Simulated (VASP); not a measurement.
# Band structure of Te by LDA, PBE and r²SCAN

Tellurium (Te) (space group P3₁21, No. 152), with a = 4.454 Å and c = 5.924 Å. The same cell and path were run with LDA, PBE and r²SCAN in VASP. Each set has its zero at its own valence-band top.

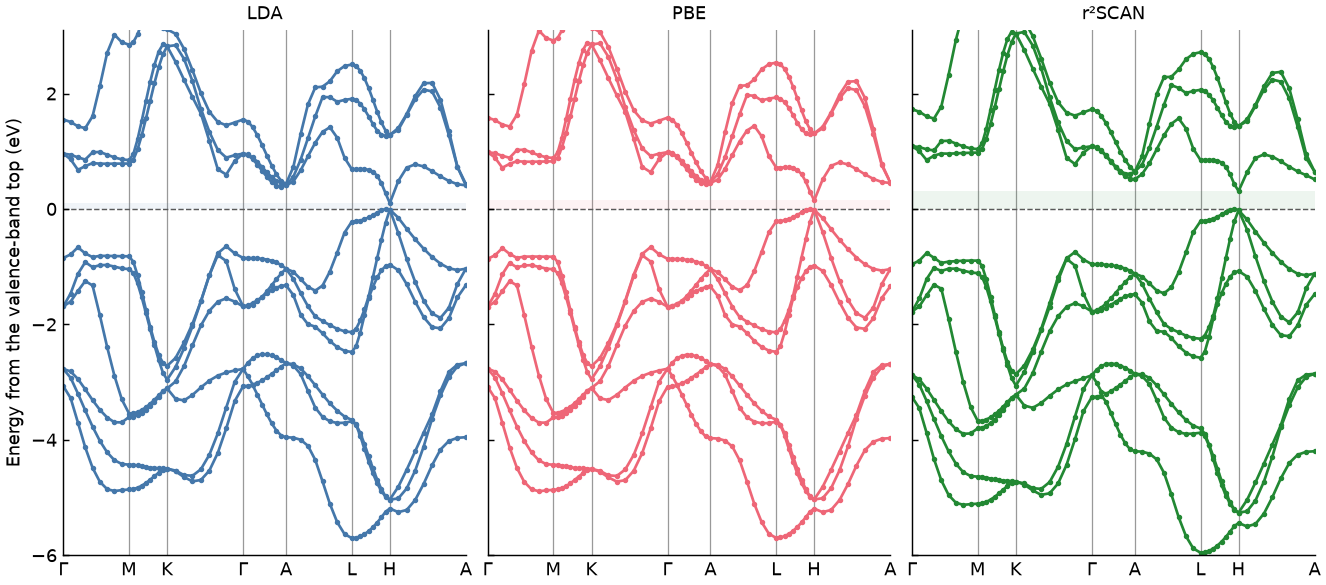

| functional | gap on the path (eV) | smallest vertical gap (eV) | valence top | conduction bottom |
| --- | --- | --- | --- | --- |
| LDA | 0.10 | 0.11 | between H and L (about 11 % of the way from H) | H |
| PBE | 0.15 | 0.16 | between H and L (about 11 % of the way from H) | H |
| r²SCAN | 0.31 | 0.33 | between H and L (about 11 % of the way from H) | H |

r²SCAN gives the widest gap on this path, 0.31 eV, and LDA the narrowest, 0.10 eV: 0.21 eV apart. Both band edges stay at the same points. Spin–orbit coupling is left out; with Te in the crystal it would split and shift some of these bands, gaps included.

Unless a measurement is named, the values are calculated.

Measured cost of the runs behind these results (VASP, SCF and bands, Te, 3 atoms, k-mesh 6×6×4, cutoff 350 eV), all on 4 MPI ranks of AMD EPYC 7R43 (Zen 3), shared host:

| level | wall time |
| --- | --- |
| LDA | 35 s |
| PBE | 41 s |
| r2SCAN | 2.4 min |
